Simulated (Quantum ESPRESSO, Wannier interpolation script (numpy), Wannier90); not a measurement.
# AlIr: Hall response under strain, part 2 of 2

How sensitive is the Hall response of AlIr to the lattice?

Quantum ESPRESSO and Wannier90; PBE, plane waves, spinors with spin–orbit coupling; Wannier interpolation.

So far. Step 2 (The state with spin–orbit coupling, Quantum ESPRESSO): The run, held to time reversal, converged; its Fermi energy lies at 19.07 eV on this program's zero. Step 7 (Self-consistent run, Quantum ESPRESSO): The run, held to time reversal, converged; its Fermi energy lies at 21.12 eV on this program's zero.

### 9. Berry-phase sums

Level of this step: Wannier interpolation of PBE plane-wave DFT on spinors with spin-orbit coupling, PseudoDojo norm-conserving fully relativistic potentials; rigid bands, intrinsic parts (Wannier interpolation script (numpy)).

The same sums are made on Wannier90's model.

berry.in reads:

```
seed = w
model = wannier90
reduce_mesh = true
fermi_energy = 21.12163
temperature = 300
threads = 4
electrons = 12
meshes = 25 25 25  60 60 60  85 85 85
outer_window = 7.75 58.67
frozen_window = 7.75 24.12
broadening = 0.1
```

Started as:

```
python berry.py berry.in
```

The program printed:

```text
Wannier interpolation of Berry-phase quantities

 bands 54, functions 26, k-points 125 (5 5 5), neighbours 6
 states in the outer window: 48 to 52; frozen: 12 to 16
 subspace: Omega_I = 22.4353 A^2 [...]; least singular value of the projections 1.62e-01; [...]; share on the trial orbitals 0.9743
 total spread 38.1126 A^2
   n      centre (A)                     spread (A^2)
   1    0.0000    0.0000    0.0000     1.4691
   2    0.0000    0.0000    0.0000     1.4691
   3    0.0000    0.0000    0.0000     1.4731
   4    0.0000    0.0000    0.0000     1.4731
   5    0.0000    0.0000    0.0000     1.4731
   6    0.0000    0.0000    0.0000     1.4731
[...]
sums are averaged over 96 operations of the point group (48 with time reversal)
 Fermi level of the model for 12 electrons at 300 K: 21.1477 eV (+26 meV from the typed one)
 model ready after 3 s

 anomalous Hall conductivity at the Fermi level (S/cm)
   mesh            T = 0: yz          zx          xy    |  T: yz          zx          xy       seconds   points summed
   25   25   25          0.0         0.0         0.0  |         0.0         0.0         0.0       4.9     15625
   60   60   60          0.0         0.0         0.0  |         0.0         0.0         0.0       3.3     10500
   85   85   85          0.0         0.0         0.0  |         0.0         0.0         0.0       6.4     20625
 mesh 25 25 25: spin Hall z:xy x:yz y:zx     116.4     116.4     116.4; orbital    1570.1    1570.1    1570.1; Nernst   0.000   0.000   0.000
 mesh 60 60 60: spin Hall z:xy x:yz y:zx     123.6     123.6     123.6; orbital    1572.5    1572.5    1572.5; Nernst   0.000   0.000   0.000
 mesh 85 85 85: spin Hall z:xy x:yz y:zx     122.4     122.4     122.4; orbital    1573.4    1573.4    1573.4; Nernst   0.000   0.000   0.000
 largest part removed by the averaging on the shifted mesh 25 25 25 (noise of model and mesh): ahc 0, shc 4, ohc 35

 at the Fermi level, T = 300 K: states below 12.000, density of states 0.350 /eV a cell
[...]
plasma energies xx yy zz (eV):    4.065    4.065    4.065
[...]
spin Hall conductivity ((hbar/e) S/cm); rows current, columns field
   x         0.0        0.0        0.0
             0.0        0.0      122.4
             0.0     -122.4        0.0
   y         0.0        0.0     -122.4
             0.0        0.0        0.0
           122.4        0.0        0.0
   z         0.0      122.4        0.0
          -122.4        0.0        0.0
             0.0        0.0        0.0
 orbital (atom-centred) Hall conductivity ((hbar/e) S/cm); rows current, columns field
   x         0.0        0.0        0.0
             0.0        0.0     1573.4
             0.0    -1573.4        0.0
   y         0.0        0.0    -1573.4
             0.0        0.0        0.0
          1573.4        0.0        0.0
   z         0.0     1573.4        0.0
         -1573.4        0.0        0.0
             0.0        0.0        0.0
[...]
done after 18 s
```

Wall time 18 s (4 threads of Arm Neoverse V2, shared host); peak memory 0.4 GiB; 65 s of CPU time.

The model misses the run's bands near the Fermi energy by more than 50 meV r.m.s. or 400 meV, so its sums are not taken as properties.

Read from the output:

- least singular value of the projections: 0.1617
- miss along the path near the Fermi energy, r.m.s.: 0.066 eV
- miss along the path near the Fermi energy, largest: 0.3325 eV

### 10. The other members

The remaining members follow the same steps, on meshes that follow the cell. Their meshes and the values on the three meshes of the zone sum are listed; a run whose values don't stand shows the reason.

```
                 run  SCF mesh  Wannier mesh   finest sum  spin Hall value on the three meshes
volume strain -0.060     7×7×7         5×5×5  105×105×105          the model missed its limits
volume strain -0.040     7×7×7         5×5×5  105×105×105          the model missed its limits
volume strain -0.020     7×7×7         5×5×5  105×105×105          the model missed its limits
volume strain +0.020     7×7×7         5×5×5  105×105×105                        244, 245, 245
volume strain +0.040     7×7×7         5×5×5  105×105×105                        272, 272, 272
volume strain +0.060     7×7×7         5×5×5  105×105×105                        300, 301, 301
volume strain +0.080     7×7×7         5×5×5  100×100×100                        316, 318, 318
```

### 11. The runs together

```
                 run  spin Hall conductivity ((hbar/e) S/cm)  miss along the path near the Fermi energy, r.m.s. (eV)
volume strain +0.020                                     245                                                   0.048
volume strain +0.040                                     272                                                  0.0429
volume strain +0.060                                     301                                                  0.0305
volume strain +0.080                                     318                                                  0.0259
```

The runs together, line z:xy. The spin Hall conductivity, z:xy by shift of the Fermi energy, zero at the neutral filling; values in (hbar/e) S/cm:

```
shift of the Fermi energy (eV)  volume strain +0.020  volume strain +0.040  volume strain +0.060  volume strain +0.080
                         -1.50                   182                   206                   225                   249
                         -1.25                   132                   150                   164                   179
                         -1.00                   107                   124                   138                   150
                         -0.75                   104                   121                   137                   148
                         -0.50                   140                   159                   178                   192
                         -0.25                   298                   324                   343                   366
                          0.00                   245                   272                   301                   318
                          0.25                   144                   184                   230                   258
                          0.50                  75.6                   148                   242                   334
                          0.75                  77.2                   141                   233                   277
                          1.00                  84.7                   114                   156                   176
                          1.25                  50.8                  64.7                  93.4                   106
                          1.50                 -36.1                 -21.1                  19.1                  49.9
```

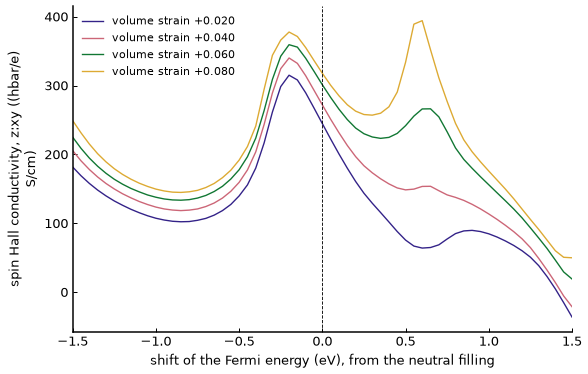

Spin Hall conductivity, z:xy, plotted against shift of the Fermi energy.

The three components z:xy, x:yz and y:zx, in (ħ/e) S/cm:

```
                 run  z:xy  x:yz  y:zx
volume strain +0.020   245   245   245
volume strain +0.040   272   272   272
volume strain +0.060   301   301   301
volume strain +0.080   318   318   318
```

### 12. What came out

| Property | Result |
| --- | --- |
| spin Hall conductivity z:xy, volume strain +0.020 | 245 (hbar/e) S/cm |
| spin Hall conductivity z:xy, volume strain +0.040 | 272 (hbar/e) S/cm |
| spin Hall conductivity z:xy, volume strain +0.060 | 301 (hbar/e) S/cm |
| spin Hall conductivity z:xy, volume strain +0.080 | 318 (hbar/e) S/cm |

**Reading.** The three components, equal by symmetry, span 245 to 318 (ħ/e) S/cm over the 4 runs whose values stand. Atoms moved with the cell and were not relaxed. Only the intrinsic part is computed; wherever there are carriers, scattering adds side-jump and skew parts of either sign. The cell comes from a database of computed structures and need not be a phase that has been made.

[Logs and program files are shortened in this print: banners, set-up blocks, solver, clock and traceback lines can be left out without a mark of their own.]

[Logs are printed without paths, hosts, clocks, repeated set-up lines and the standing remarks that a program may print on its own settings, such as how far it seeks lower states.]

[Hosts, paths, dates, database ids (printed as entryN), source tags and the programs' standing remarks are cut or masked in the printed files.]

[Where a cell is said to come from a database of computed structures, the database is the Materials Project.]

[Lattice constants of own cells that a recipe calls measured were typed without a cited source.]

[This study's Quantum ESPRESSO runs used version 7.5.]
